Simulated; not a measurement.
# A breaking trace: apex to apex contact, between Ag (111) faces with pyramids, part 5 of 7

Aim: conductance and force as the electrodes are drawn apart.

The experiment to be reproduced. At 4.2 K the conductance histogram of silver contacts is dominated by one sharp peak at 1 G0 (Thijssen et al., Phys. Rev. Lett. (2006), arXiv:cond-mat/0509376).

DFT PBE, plane waves, PAW; relaxation of a junction, electrodes held but for their tips (the session's first sound run).

So far, conductance of the junction (G₀): step 3 (transmission between the leads, displacement 0 Å) 0.965; step 5 (displacement 0.3 Å) 0.951; step 7 (displacement 0.6 Å) 0.940; step 9 (displacement 0.9 Å) 0.842.

**11. Transmission between the leads, displacement 1.2 Å**

This step: DFT PBE, plane waves, PAW; transmission of a junction between electrodes.

The transmission is computed for this geometry in the same way.

The input, input.yaml:

```yaml
crystal:
  lattice:
    - [8.8034794258, 0.0, 0.0]
    - [4.4017397129, 7.6240368244, 0.0]
    - [0.0, 0.0, 25.0696358756]
  atoms:
    - { symbol: Ag, position: [0.722222222, 0.722222222, 2.0e-10] }
    - { symbol: Ag, position: [0.722222222, 0.055555556, 2.0e-10] }
    - { symbol: Ag, position: [0.722222222, 0.388888889, 2.0e-10] }
    - { symbol: Ag, position: [0.055555556, 0.722222222, 2.0e-10] }
    - { symbol: Ag, position: [0.0555555557, 0.0555555557, 2.0e-10] }
    - { symbol: Ag, position: [0.0555555557, 0.3888888887, 2.0e-10] }
    - { symbol: Ag, position: [0.388888889, 0.722222222, 2.0e-10] }
    - { symbol: Ag, position: [0.3888888887, 0.0555555557, 2.0e-10] }
    - { symbol: Ag, position: [0.388888889, 0.388888889, 2.0e-10] }
    - { symbol: Ag, position: [0.8333333333, 0.8333333333, 0.0955739292] }
    - { symbol: Ag, position: [0.833333333, 0.166666667, 0.0955739292] }
    - { symbol: Ag, position: [0.833333333, 0.5, 0.0955739292] }
    - { symbol: Ag, position: [0.166666667, 0.833333333, 0.0955739292] }
    - { symbol: Ag, position: [0.1666666667, 0.1666666667, 0.0955739292] }
    - { symbol: Ag, position: [0.166666667, 0.5, 0.0955739292] }
    - { symbol: Ag, position: [0.5, 0.833333333, 0.0955739292] }
    - { symbol: Ag, position: [0.5, 0.166666667, 0.0955739292] }
    - { symbol: Ag, position: [0.5, 0.5, 0.0955739292] }
    - { symbol: Ag, position: [0.9444444443, 0.9444444443, 0.1911478587] }
    - { symbol: Ag, position: [0.944444444, 0.277777778, 0.1911478587] }
    - { symbol: Ag, position: [0.9444444443, 0.6111111113, 0.1911478587] }
    - { symbol: Ag, position: [0.277777778, 0.944444444, 0.1911478587] }
    - { symbol: Ag, position: [0.277777778, 0.277777778, 0.1911478587] }
    - { symbol: Ag, position: [0.277777778, 0.611111111, 0.1911478587] }
    - { symbol: Ag, position: [0.6111111113, 0.9444444443, 0.1911478587] }
    - { symbol: Ag, position: [0.611111111, 0.277777778, 0.1911478587] }
    - { symbol: Ag, position: [0.611111111, 0.611111111, 0.1911478587] }
    - { symbol: Ag, position: [0.3910701579, 0.3910701579, 0.2821745764] }
    - { symbol: Ag, position: [0.7178596841, 0.3910701579, 0.2821745764] }
    - { symbol: Ag, position: [0.3910701579, 0.7178596841, 0.2821745764] }
    - { symbol: Ag, position: [0.5, 0.5, 0.373024229] }
    - { symbol: Ag, position: [0.5, 0.5, 0.5314018413] }
    - { symbol: Ag, position: [0.6089298421, 0.6089298421, 0.6222514939] }
    - { symbol: Ag, position: [0.2821403159, 0.6089298421, 0.6222514939] }
    - { symbol: Ag, position: [0.6089298421, 0.2821403159, 0.6222514939] }
    - { symbol: Ag, position: [0.388888889, 0.388888889, 0.7132782117] }
    - { symbol: Ag, position: [0.388888889, 0.722222222, 0.7132782117] }
    - { symbol: Ag, position: [0.3888888887, 0.0555555557, 0.7132782117] }
    - { symbol: Ag, position: [0.722222222, 0.388888889, 0.7132782117] }
    - { symbol: Ag, position: [0.722222222, 0.722222222, 0.7132782117] }
    - { symbol: Ag, position: [0.722222222, 0.055555556, 0.7132782117] }
    - { symbol: Ag, position: [0.0555555557, 0.3888888887, 0.7132782117] }
    - { symbol: Ag, position: [0.055555556, 0.722222222, 0.7132782117] }
    - { symbol: Ag, position: [0.0555555557, 0.0555555557, 0.7132782117] }
    - { symbol: Ag, position: [0.5, 0.5, 0.8088521412] }
    - { symbol: Ag, position: [0.5, 0.833333333, 0.8088521412] }
    - { symbol: Ag, position: [0.5, 0.166666667, 0.8088521412] }
    - { symbol: Ag, position: [0.833333333, 0.5, 0.8088521412] }
    - { symbol: Ag, position: [0.8333333333, 0.8333333333, 0.8088521412] }
    - { symbol: Ag, position: [0.833333333, 0.166666667, 0.8088521412] }
    - { symbol: Ag, position: [0.166666667, 0.5, 0.8088521412] }
    - { symbol: Ag, position: [0.166666667, 0.833333333, 0.8088521412] }
    - { symbol: Ag, position: [0.1666666667, 0.1666666667, 0.8088521412] }
    - { symbol: Ag, position: [0.611111111, 0.611111111, 0.9044260702] }
    - { symbol: Ag, position: [0.6111111113, 0.9444444443, 0.9044260702] }
    - { symbol: Ag, position: [0.611111111, 0.277777778, 0.9044260702] }
    - { symbol: Ag, position: [0.9444444443, 0.6111111113, 0.9044260702] }
    - { symbol: Ag, position: [0.9444444443, 0.9444444443, 0.9044260702] }
    - { symbol: Ag, position: [0.944444444, 0.277777778, 0.9044260702] }
    - { symbol: Ag, position: [0.277777778, 0.611111111, 0.9044260702] }
    - { symbol: Ag, position: [0.277777778, 0.944444444, 0.9044260702] }
    - { symbol: Ag, position: [0.277777778, 0.277777778, 0.9044260702] }
kpoints:
  mp_grid: { grid: [4, 4, 1] }
scf:
  occupations: { method: fermi_dirac, width: 0.1 }
hamiltonian:
  xc: pbe
output:
  transmission:
    leads: [[53, 0]]
    e_range: [-0.42, 0.42]
    de: 0.035
    kmesh: [4, 4]
  write_potential: true
  write_density: true
  volumetric_format: npy
```

Run with:

```sh
$ dft run input.yaml --threads 16 --pin off --max-ram 61440MiB --backend cuda --events-out ev --progress --plain --runs-dir out --max-vram 78GiB
```

Numbers of over 12 decimals in the logs are rounded to 6 here.

Log:

```text
[...]
Crystal: 62 atoms, lattice volume = 1682.625 Å³
Basis set: ecut = 420 eV, 32933 PW (Γ)
Bands: 707, of which v1, the nominal top of the filled ones, is band 589 counted from 1 (588 counted from 0)
Symmetry: 12 space group operations
[...]
k-points: 4 of 16
[...]
transmission: 124 of 124 steps passed
[...]
SCF converged after 8 iterations
[...]
--- Transmission ---
  basis      : 583 plane waves across, 31 finite elements along
  points     : 4, standing for a mesh of 4 x 4
  on the GPU : 4 of these points
[...]
filled         : 16.0 meV over the level at which it is neutral
    channels       : 7.687500e0 a spin
[...]
junction   : crystal 0 to crystal 0, -0.50 to 22.17 Å
    transmission   : 5.527892e-1 a spin
[...]
resistance     : 1.4547e-2 Ω µm² beyond half of each lead's own
```

Elapsed: 42 s, on 1 × NVIDIA GB200 with 16 threads of Arm Neoverse V2, shared host; peak memory 6.1 GiB.

The transmission, one spin by energy, zero at the Fermi level:

```tsv
energy (eV)	transmission, one spin
-0.420	0.383
-0.350	0.428
-0.280	0.465
-0.210	0.454
-0.175	0.514
-0.105	0.493
-0.035	0.536
0.000	0.553
0.035	0.564
0.105	0.599
0.175	0.632
0.210	0.641
0.245	0.653
0.280	0.441
0.350	0.421
0.420	0.429
```

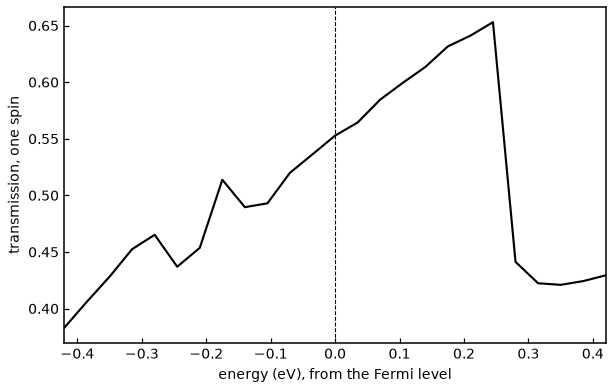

Transmission, one spin against energy.

The conductance is 0.553 G₀. The conductance is 0.66 times that of the last run that gave one. The lead's Hamiltonian steps by 24.7 meV, which the program lets pass, though it counts in the error estimate. The largest term of the program's error estimate is 104 %, from band edges of the leads and from resonances.

**12. Relaxing the junction, displacement 1.5 Å**

This step: DFT PBE, plane waves, PAW; relaxation of a junction, electrodes held but for their tips.

The electrodes are moved to a displacement of 1.5 Å, starting from the last relaxed geometry, with the added length put in thirds behind each tip atom and into one gap between the tips; the free atoms then relax.

The cell differs from the one that the last finished run ended in (c 25.070 → 25.370 Å).

The input, input.yaml:

```yaml
crystal:
  lattice:
    - [8.8034794258, 0.0, 0.0]
    - [4.4017397129, 7.6240368244, 0.0]
    - [0.0, 0.0, 25.3696358756]
  atoms:
    - { symbol: Ag, position: [0.722222222, 0.722222222, 0.0] }
    - { symbol: Ag, position: [0.722222222, 0.055555556, 0.0] }
    - { symbol: Ag, position: [0.722222222, 0.388888889, 0.0] }
    - { symbol: Ag, position: [0.055555556, 0.722222222, 0.0] }
    - { symbol: Ag, position: [0.055555556, 0.055555556, 0.0] }
    - { symbol: Ag, position: [0.055555556, 0.388888889, 0.0] }
    - { symbol: Ag, position: [0.388888889, 0.722222222, 0.0] }
    - { symbol: Ag, position: [0.388888889, 0.055555556, 0.0] }
    - { symbol: Ag, position: [0.388888889, 0.388888889, 0.0] }
    - { symbol: Ag, position: [0.833333333, 0.833333333, 0.094443752] }
    - { symbol: Ag, position: [0.833333333, 0.166666667, 0.094443752] }
    - { symbol: Ag, position: [0.833333333, 0.5, 0.094443752] }
    - { symbol: Ag, position: [0.166666667, 0.833333333, 0.094443752] }
    - { symbol: Ag, position: [0.166666667, 0.166666667, 0.094443752] }
    - { symbol: Ag, position: [0.166666667, 0.5, 0.094443752] }
    - { symbol: Ag, position: [0.5, 0.833333333, 0.094443752] }
    - { symbol: Ag, position: [0.5, 0.166666667, 0.094443752] }
    - { symbol: Ag, position: [0.5, 0.5, 0.094443752] }
    - { symbol: Ag, position: [0.944444444, 0.944444444, 0.188887505] }
    - { symbol: Ag, position: [0.944444444, 0.277777778, 0.188887505] }
    - { symbol: Ag, position: [0.944444444, 0.611111111, 0.188887505] }
    - { symbol: Ag, position: [0.277777778, 0.944444444, 0.188887505] }
    - { symbol: Ag, position: [0.277777778, 0.277777778, 0.188887505] }
    - { symbol: Ag, position: [0.277777778, 0.611111111, 0.188887505] }
    - { symbol: Ag, position: [0.611111111, 0.944444444, 0.188887505] }
    - { symbol: Ag, position: [0.611111111, 0.277777778, 0.188887505] }
    - { symbol: Ag, position: [0.611111111, 0.611111111, 0.188887505] }
    - { symbol: Ag, position: [0.391070158, 0.391070158, 0.278837817] }
    - { symbol: Ag, position: [0.717859684, 0.391070158, 0.278837817] }
    - { symbol: Ag, position: [0.391070158, 0.717859684, 0.278837817] }
    - { symbol: Ag, position: [0.5, 0.5, 0.372554878] }
    - { symbol: Ag, position: [0.5, 0.5, 0.53300137] }
    - { symbol: Ag, position: [0.608929842, 0.608929842, 0.62671843] }
    - { symbol: Ag, position: [0.282140316, 0.608929842, 0.62671843] }
    - { symbol: Ag, position: [0.608929842, 0.282140316, 0.62671843] }
    - { symbol: Ag, position: [0.388888889, 0.388888889, 0.716668743] }
    - { symbol: Ag, position: [0.388888889, 0.722222222, 0.716668743] }
    - { symbol: Ag, position: [0.388888889, 0.055555556, 0.716668743] }
    - { symbol: Ag, position: [0.722222222, 0.388888889, 0.716668743] }
    - { symbol: Ag, position: [0.722222222, 0.722222222, 0.716668743] }
    - { symbol: Ag, position: [0.722222222, 0.055555556, 0.716668743] }
    - { symbol: Ag, position: [0.055555556, 0.388888889, 0.716668743] }
    - { symbol: Ag, position: [0.055555556, 0.722222222, 0.716668743] }
    - { symbol: Ag, position: [0.055555556, 0.055555556, 0.716668743] }
    - { symbol: Ag, position: [0.5, 0.5, 0.811112495] }
    - { symbol: Ag, position: [0.5, 0.833333333, 0.811112495] }
    - { symbol: Ag, position: [0.5, 0.166666667, 0.811112495] }
    - { symbol: Ag, position: [0.833333333, 0.5, 0.811112495] }
    - { symbol: Ag, position: [0.833333333, 0.833333333, 0.811112495] }
    - { symbol: Ag, position: [0.833333333, 0.166666667, 0.811112495] }
    - { symbol: Ag, position: [0.166666667, 0.5, 0.811112495] }
    - { symbol: Ag, position: [0.166666667, 0.833333333, 0.811112495] }
    - { symbol: Ag, position: [0.166666667, 0.166666667, 0.811112495] }
    - { symbol: Ag, position: [0.611111111, 0.611111111, 0.905556247] }
    - { symbol: Ag, position: [0.611111111, 0.944444444, 0.905556247] }
    - { symbol: Ag, position: [0.611111111, 0.277777778, 0.905556247] }
    - { symbol: Ag, position: [0.944444444, 0.611111111, 0.905556247] }
    - { symbol: Ag, position: [0.944444444, 0.944444444, 0.905556247] }
    - { symbol: Ag, position: [0.944444444, 0.277777778, 0.905556247] }
    - { symbol: Ag, position: [0.277777778, 0.611111111, 0.905556247] }
    - { symbol: Ag, position: [0.277777778, 0.944444444, 0.905556247] }
    - { symbol: Ag, position: [0.277777778, 0.277777778, 0.905556247] }
kpoints:
  mp_grid: { grid: [2, 2, 1] }
scf:
  occupations: { method: fermi_dirac, width: 0.1 }
hamiltonian:
  xc: pbe
relax:
  constraints:
    - { sites: [0, 1, 2, 3, 4, 5, 6, 7, 8, 9, 10, 11, 12, 13, 14, 15, 16, 17, 18, 19, 20, 21, 22, 23, 24, 25, 26, 35, 36, 37, 38, 39, 40, 41, 42, 43, 44, 45, 46, 47, 48, 49, 50, 51, 52, 53, 54, 55, 56, 57, 58, 59, 60, 61] }
  f_tol: 0.05
  max_steps: 45
```

Log:

```text
[...]
Crystal: 62 atoms, lattice volume = 1702.761 Å³
Basis set: ecut = 420 eV, 33343 PW (Γ), exchange–correlation on 120×120×360 points (8 copies of the dense FFT grid, shifted against one another)
Bands: 707, of which v1, the nominal top of the filled ones, is band 589 counted from 1 (588 counted from 0)
Symmetry: 12 space group operations
[...]
k-points: 2 of 4
[...]
- { symbol: Ag, position: [0.388888889, 0.722222222, 1.6129033111340758e-10] }
    - { symbol: Ag, position: [0.388889, 0.055556, 1.6129033111340758e-10] }
    - { symbol: Ag, position: [0.388889, 0.388888889, 1.6129033111340758e-10] }
    - { symbol: Ag, position: [0.833333, 0.833333, 0.094444] }
[...]
- { symbol: Ag, position: [0.944444, 0.277777778, 0.905556] }
    - { symbol: Ag, position: [0.277778, 0.611111111, 0.905556] }
    - { symbol: Ag, position: [0.277777778, 0.944444444, 0.905556] }
    - { symbol: Ag, position: [0.277778, 0.277777778, 0.905556] }
[key lines of the parts left out:]
SCF converged after 7 iterations
```

Run time: 3 s. Hardware: 1 × NVIDIA GB200 with 16 threads; peak memory 1.5 GiB.

The largest force component on a free atom ends at 0.021 eV/Å, under the limit of 0.05. The apex atoms end 4.39 Å apart.

**13. The open system, displacement 1.5 Å**

This step: DFT PBE, plane waves, PAW; transmission of a junction between electrodes.

The transmission is computed for this geometry in the same way.

The input, input.yaml:

```yaml
crystal:
  lattice:
    - [8.8034794258, 0.0, 0.0]
    - [4.4017397129, 7.6240368244, 0.0]
    - [0.0, 0.0, 25.3696358756]
  atoms:
    - { symbol: Ag, position: [0.722222222, 0.722222222, 2.0e-10] }
    - { symbol: Ag, position: [0.722222222, 0.055555556, 2.0e-10] }
    - { symbol: Ag, position: [0.722222222, 0.388888889, 2.0e-10] }
    - { symbol: Ag, position: [0.055555556, 0.722222222, 2.0e-10] }
    - { symbol: Ag, position: [0.0555555557, 0.0555555557, 2.0e-10] }
    - { symbol: Ag, position: [0.0555555557, 0.3888888887, 2.0e-10] }
    - { symbol: Ag, position: [0.388888889, 0.722222222, 2.0e-10] }
    - { symbol: Ag, position: [0.3888888887, 0.0555555557, 2.0e-10] }
    - { symbol: Ag, position: [0.388888889, 0.388888889, 2.0e-10] }
    - { symbol: Ag, position: [0.8333333333, 0.8333333333, 0.0944437522] }
    - { symbol: Ag, position: [0.833333333, 0.166666667, 0.0944437522] }
    - { symbol: Ag, position: [0.833333333, 0.5, 0.0944437522] }
    - { symbol: Ag, position: [0.166666667, 0.833333333, 0.0944437522] }
    - { symbol: Ag, position: [0.1666666667, 0.1666666667, 0.0944437522] }
    - { symbol: Ag, position: [0.166666667, 0.5, 0.0944437522] }
    - { symbol: Ag, position: [0.5, 0.833333333, 0.0944437522] }
    - { symbol: Ag, position: [0.5, 0.166666667, 0.0944437522] }
    - { symbol: Ag, position: [0.5, 0.5, 0.0944437522] }
    - { symbol: Ag, position: [0.9444444443, 0.9444444443, 0.1888875047] }
    - { symbol: Ag, position: [0.944444444, 0.277777778, 0.1888875047] }
    - { symbol: Ag, position: [0.9444444443, 0.6111111113, 0.1888875047] }
    - { symbol: Ag, position: [0.277777778, 0.944444444, 0.1888875047] }
    - { symbol: Ag, position: [0.277777778, 0.277777778, 0.1888875047] }
    - { symbol: Ag, position: [0.277777778, 0.611111111, 0.1888875047] }
    - { symbol: Ag, position: [0.6111111113, 0.9444444443, 0.1888875047] }
    - { symbol: Ag, position: [0.611111111, 0.277777778, 0.1888875047] }
    - { symbol: Ag, position: [0.611111111, 0.611111111, 0.1888875047] }
    - { symbol: Ag, position: [0.3900544437, 0.3900544437, 0.2784108922] }
    - { symbol: Ag, position: [0.7198911125, 0.3900544437, 0.2784108922] }
    - { symbol: Ag, position: [0.3900544437, 0.7198911125, 0.2784108922] }
    - { symbol: Ag, position: [0.5, 0.5, 0.3662516316] }
    - { symbol: Ag, position: [0.5, 0.5, 0.5393046157] }
    - { symbol: Ag, position: [0.6099455563, 0.6099455563, 0.6271453551] }
    - { symbol: Ag, position: [0.2801088875, 0.6099455563, 0.6271453551] }
    - { symbol: Ag, position: [0.6099455563, 0.2801088875, 0.6271453551] }
    - { symbol: Ag, position: [0.388888889, 0.388888889, 0.7166687427] }
    - { symbol: Ag, position: [0.388888889, 0.722222222, 0.7166687427] }
    - { symbol: Ag, position: [0.3888888887, 0.0555555557, 0.7166687427] }
    - { symbol: Ag, position: [0.722222222, 0.388888889, 0.7166687427] }
    - { symbol: Ag, position: [0.722222222, 0.722222222, 0.7166687427] }
    - { symbol: Ag, position: [0.722222222, 0.055555556, 0.7166687427] }
    - { symbol: Ag, position: [0.0555555557, 0.3888888887, 0.7166687427] }
    - { symbol: Ag, position: [0.055555556, 0.722222222, 0.7166687427] }
    - { symbol: Ag, position: [0.0555555557, 0.0555555557, 0.7166687427] }
    - { symbol: Ag, position: [0.5, 0.5, 0.8111124952] }
    - { symbol: Ag, position: [0.5, 0.833333333, 0.8111124952] }
    - { symbol: Ag, position: [0.5, 0.166666667, 0.8111124952] }
    - { symbol: Ag, position: [0.833333333, 0.5, 0.8111124952] }
    - { symbol: Ag, position: [0.8333333333, 0.8333333333, 0.8111124952] }
    - { symbol: Ag, position: [0.833333333, 0.166666667, 0.8111124952] }
    - { symbol: Ag, position: [0.166666667, 0.5, 0.8111124952] }
    - { symbol: Ag, position: [0.166666667, 0.833333333, 0.8111124952] }
    - { symbol: Ag, position: [0.1666666667, 0.1666666667, 0.8111124952] }
    - { symbol: Ag, position: [0.611111111, 0.611111111, 0.9055562472] }
    - { symbol: Ag, position: [0.6111111113, 0.9444444443, 0.9055562472] }
    - { symbol: Ag, position: [0.611111111, 0.277777778, 0.9055562472] }
    - { symbol: Ag, position: [0.9444444443, 0.6111111113, 0.9055562472] }
    - { symbol: Ag, position: [0.9444444443, 0.9444444443, 0.9055562472] }
    - { symbol: Ag, position: [0.944444444, 0.277777778, 0.9055562472] }
    - { symbol: Ag, position: [0.277777778, 0.611111111, 0.9055562472] }
    - { symbol: Ag, position: [0.277777778, 0.944444444, 0.9055562472] }
    - { symbol: Ag, position: [0.277777778, 0.277777778, 0.9055562472] }
kpoints:
  mp_grid: { grid: [4, 4, 1] }
scf:
  occupations: { method: fermi_dirac, width: 0.1 }
hamiltonian:
  xc: pbe
output:
  transmission:
    leads: [[53, 0]]
    e_range: [-0.42, 0.42]
    de: 0.035
    kmesh: [4, 4]
  write_potential: true
  write_density: true
  volumetric_format: npy
```

Log:

```text
[...]
Crystal: 62 atoms, lattice volume = 1702.761 Å³
Basis set: ecut = 420 eV, 33343 PW (Γ)
Bands: 707, of which v1, the nominal top of the filled ones, is band 589 counted from 1 (588 counted from 0)
Symmetry: 12 space group operations
[...]
k-points: 4 of 16
[...]
transmission: 128 of 128 steps passed
[...]
SCF converged after 8 iterations
[...]
--- Transmission ---
  basis      : 583 plane waves across, 32 finite elements along
  points     : 4, standing for a mesh of 4 x 4
  on the GPU : 4 of these points
[...]
filled         : 18.0 meV over the level at which it is neutral
    channels       : 7.687500e0 a spin
[...]
junction   : crystal 0 to crystal 0, -0.50 to 22.47 Å
    transmission   : 3.247037e-1 a spin
[...]
resistance     : 2.5532e-2 Ω µm² beyond half of each lead's own
```

Elapsed: 42 s, on 1 × NVIDIA GB200 with 16 threads; peak memory 6 GiB; 5.5 min of CPU time.

The conductance is 0.325 G₀. The conductance is 0.59 times that of the last run that gave one. The lead's Hamiltonian steps by 25.4 meV, which the program calls too much for a lead. The largest term of the program's error estimate is 69 %, from the k-mesh.

[end of part 5 of 7]

[Logs are printed without paths, hosts, clocks, repeated set-up lines and the standing remarks that a program may print on its own settings, such as how far it seeks lower states.]

[Hosts, paths, dates, database ids (printed as entryN), source tags and the programs' standing remarks are cut or masked in the printed files.]
